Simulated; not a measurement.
# LiO2 (Fm-3m): from the cell to its phonons, part 2 of 2

Wanted: vibrations and spectra of LiO2 (Fm-3m); the cell is already relaxed. After the zone centre comes a 4×4×4 q mesh on a 16×16×16 k mesh.

DFT PBE, scalar-relativistic, plane waves, PAW; PAW set soft_1.

So far, highest frequency on the path or at a solved wavevector (cm⁻¹): step 3 (response at finite wavevector) 508.

## Step 4: The same by displaced supercells

Finite displacements in a 2×2×2 supercell give force constants from forces alone. They are exact at the wavevectors that the supercell holds, where they check the linear-response result.

File input.yaml:

```yaml
crystal:
  lattice:
    - [0.0, 2.3179693984, 2.3179693984]
    - [2.3179693984, 0.0, 2.3179693984]
    - [2.3179693984, 2.3179693984, 0.0]
  atoms:
    - { symbol: Li, position: [0.0, 0.0, 0.0] }
    - { symbol: O, position: [0.25, 0.25, 0.25] }
    - { symbol: O, position: [0.75, 0.75, 0.75] }
kpoints:
  mp_grid: { grid: [16, 16, 16] }
hamiltonian:
  xc: pbe
  pseudopotentials: { kind: paw, paw: { folder: soft_1 } }
scf:
  occupations: { method: methfessel_paxton, width: 0.2 }
output:
  eigenvalues: true
phonons:
  method: fd
  supercell: [2, 2, 2]
  temperatures: { t_max: 1000, t_step: 50 }
  qpath:
    path:
      - [[0.0, 0.0, 0.0], [0.5, 0.0, 0.5], [0.625, 0.25, 0.625]]
      - [[0.375, 0.375, 0.75], [0.0, 0.0, 0.0], [0.5, 0.5, 0.5], [0.5, 0.25, 0.75], [0.5, 0.0, 0.5]]
    npoints: 10
```

The run is started by

```bash
> dft run input.yaml --threads 4 --pin off --max-ram 10240MiB --backend cpu --events-out ev --progress --plain --runs-dir out
```

Numbers of over 12 decimals in the logs are rounded to 6 here.

The program printed:

```text
[...]
Crystal: 24 atoms, lattice volume = 199.271 Å³
Basis set: ecut = 420 eV, 3839 PW (Γ), exchange–correlation on 90×90×90 points (8 copies of the dense FFT grid, shifted against one another)
Bands: 80, of which v1, the nominal top of the filled ones, is band 60 counted from 1 (59 counted from 0)
Symmetry: 384 space group operations
k-points: 29 of 512
[...]
SCF iter   1: F=—  HF=-10675.902153 eV  |F-HF|=—  |Δ(HF+E_count)|=         —  Δρ=7.93e-8  dr2=7.48e-12  ethr=1.00e-12  ⟨swp⟩=3.0  Hψ=5894  notcnv=0
[...]
SCF iter   2: F=-10675.902153 eV  HF=-10675.902153 eV  |F-HF|=0.00e0  |Δ(HF+E_count)|=  1.82e-11  S|Δr|=    0.00e0  Δρ=1.37e-8  dr2=1.83e-13  ethr=1.00e-12  ⟨swp⟩=3.0  Hψ=5768  notcnv=0
SCF 1 converged in 2 iterations: F = -10675.902153 eV  dr2 = 1.83e-13
[...]
Symmetry: 8 space group operations
k-points: 59 of 512 (time reversal used)
iter 1 solved again at ethr=1.25e-6 eV; its pass at ethr=3.10e-3 eV (dr2=1.50e-3 eV) is discarded
[...]
SCF iter   8: F=-10675.902138 eV  HF=-10675.902138 eV  |F-HF|=0.00e0  |Δ(HF+E_count)|=  7.28e-12  S|Δr|=    0.00e0  Δρ=4.78e-8  dr2=2.74e-12  ethr=1.00e-12  ⟨swp⟩=4.8  Hψ=15830  notcnv=0
SCF 2 converged in 8 iterations: F = -10675.902138 eV  dr2 = 2.74e-12
[...]
Symmetry: 6 space group operations
k-points: 65 of 512 (time reversal used)
[...]
SCF iter   7: F=-10675.902149 eV  HF=-10675.902149 eV  |F-HF|=7.28e-12  |Δ(HF+E_count)|=  2.73e-11  S|Δr|=    0.00e0  Δρ=5.39e-8  dr2=4.63e-12  ethr=1.00e-12  ⟨swp⟩=4.7  Hψ=18007  notcnv=0
SCF 3 converged in 7 iterations: F = -10675.902149 eV  dr2 = 4.63e-12
[...]
SCF iter   9: F=-10675.902149 eV  HF=-10675.902149 eV  |F-HF|=1.82e-12  |Δ(HF+E_count)|=  1.46e-11  S|Δr|=    0.00e0  Δρ=4.29e-8  dr2=3.22e-12  ethr=1.00e-12  ⟨swp⟩=3.0  Hψ=18412  notcnv=0
SCF 4 converged in 9 iterations: F = -10675.902149 eV  dr2 = 3.22e-12
SCF converged after 2 iterations
[...]
Free energy (F): -10675.902153 eV
[...]
Internal energy: -10675.897931 eV  (E = F + TS)
E sigma→0 (E₀):  -10675.901098 eV
Entropy (-TS):   -0.004222 eV (-0.176 meV/atom)
Fermi energy:    3.197775 eV
[...]
--- Band table (eV; the first three rows and the last of 29) ---
  k-point 0: bands = [... 56 lower, 1.6627, 1.6627, 1.6627, 1.6627, 3.3634, 3.3634, 3.3634, 4.0313, ... 16 higher]
  k-point 1: bands = [... 56 lower, 2.0421, 2.1225, 2.1225, 2.1225, 3.3109, 3.3174, 3.3174, 3.9646, ... 16 higher]
  k-point 2: bands = [... 56 lower, 2.5012, 2.7100, 2.7100, 2.7100, 3.1571, 3.1845, 3.1845, 3.7726, ... 16 higher]
  k-point 28: bands = [... 56 lower, 2.8354, 2.8354, 2.8354, 2.8354, 3.5643, 3.5643, 3.5643, 3.5643, ... 16 higher]
--- Phonons: 3 displaced members + reference (amplitude 0.0025 Å, Σ member SCF iterations 24) ---
  symmetry images taken by strict's conditions (phonons.symmetry_images: auto; settled by no image being taken that strict refuses)
  ASR residual: 2.878e-4 → 0.000e0 eV/Å²; symmetrization residual: 1.294e-4 eV/Å²
  largest component of a force at the reference: 1.8e-19 eV/Å
  ASR residual per site (eV/Å²): 2.88e-4 4.56e-5 4.56e-5
  Γ frequencies (cm⁻¹): 0.00 0.00 0.00 368.36 368.36 368.36 454.20 454.20 454.20
[...]
```

It took 2 min on 4 threads of Arm Neoverse N1, shared host; peak memory 1.2 GiB; 7.8 min of CPU time.

This step gave:

```
atoms in the supercell               : 24
sum-rule residual before enforcement : 2.88e-4 eV/Å²
```

Interpolated from a 2×2×2 supercell, rough between the solved points. Phonon branches along the path, in cm⁻¹:

```tsv
point	branch 1	branch 2	branch 3	branch 4	branch 5	branch 6	branch 7	branch 8	branch 9
Γ	0	0	0	368	368	368	454	454	454
X	200	200	276	276	280	340	432	508	508
U	-164	-43	110	200	239	252	465	488	501
jump to K	-164	-43	110	200	239	252	465	488	501
Γ	0	0	0	368	368	368	454	454	454
L	-370	-370	-323	-323	-65	278	464	464	501
W	-142	92	92	210	224	236	475	475	504
X	200	200	276	276	280	340	432	508	508
```

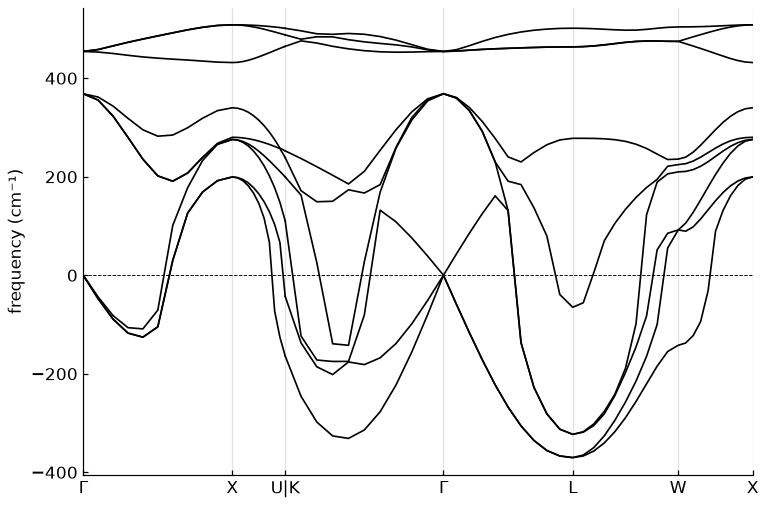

Phonon branches along the path.

The phonon density of states has structure finer than the step of the table below, so its rows give means over 50 cm⁻¹, whole bins alone (the curve runs from -375 to 515 cm⁻¹). Peaks (cm⁻¹: height): -185.0: 0.0128, 265.0: 0.0215, 475.0: 0.0515, 495.0: 0.0743.

Tetrahedra on a 24×24×24 mesh, mean over bins of 10 cm-1. Interpolated from a 2×2×2 supercell, rough between the solved points. Table of phonon density of states by wavenumber; means over each step:

```tsv
wavenumber (cm⁻¹)	phonon density of states (1/cm⁻¹/cell)
-350	0.00394
-300	0.00873
-250	0.0101
-200	0.0119
-150	0.0107
-100	0.00576
-50	0.00325
0	0.00294
50	0.00363
100	0.00718
150	0.0122
200	0.0144
250	0.0193
300	0.00520
350	7.6e-4
400	0
450	0.0264
```

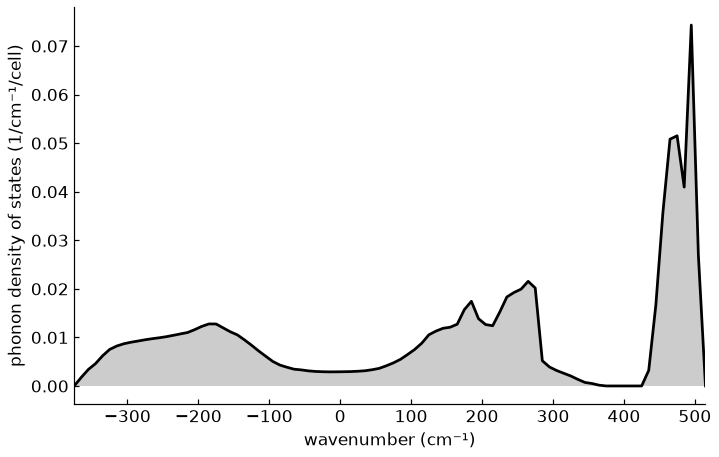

Phonon density of states against wavenumber.

At Γ the two methods differ by at most 0.0 cm⁻¹.

## Step 5: What came out

```yaml
space_group_within_0p01_a: Fm-3m
volume_per_atom: 8.30 Å³
electronic_character: no gap on this mesh
highest_optical_mode_at_the_zone_centre_no_lo_to_term: 454 cm⁻¹
lowest_optical_zone_centre_mode: 368 cm⁻¹
lowest_mode_on_the_q_mesh_acoustic_modes_at_gamma_apart: -370 cm⁻¹
highest_frequency_on_the_path_or_at_a_solved_wavevector: 508 cm⁻¹
imaginary_modes_on_the_4x4x4_q_mesh: yes
```

Modes are clearly imaginary (beyond 10i cm⁻¹) at 6 of the 8 irreducible wavevectors, most at q = (0, 0, -0.5) (370.3i cm⁻¹), so this structure is not a minimum of the energy. The optical modes at Γ span 368 to 454 cm⁻¹. The highest mode in this list at Γ, 454.2 cm⁻¹, is mostly motion of Li (82 % of the kinetic energy). Finite displacements and linear response differ by 0.0 cm⁻¹ in the highest zone-centre mode. With no gap, or one that is small against the smearing, the frequencies hang on the k mesh and the smearing, most of all near Kohn anomalies. The phonon runs are without spin polarisation, although the cell has an odd electron count. These are harmonic frequencies at zero temperature: anharmonic shifts, linewidths and thermal expansion are left out.

[Logs are printed without paths, hosts, clocks, repeated set-up lines and the standing remarks that a program may print on its own settings, such as how far it seeks lower states.]

[Hosts, paths, dates, database ids (printed as entryN), source tags and the programs' standing remarks are cut or masked in the printed files.]
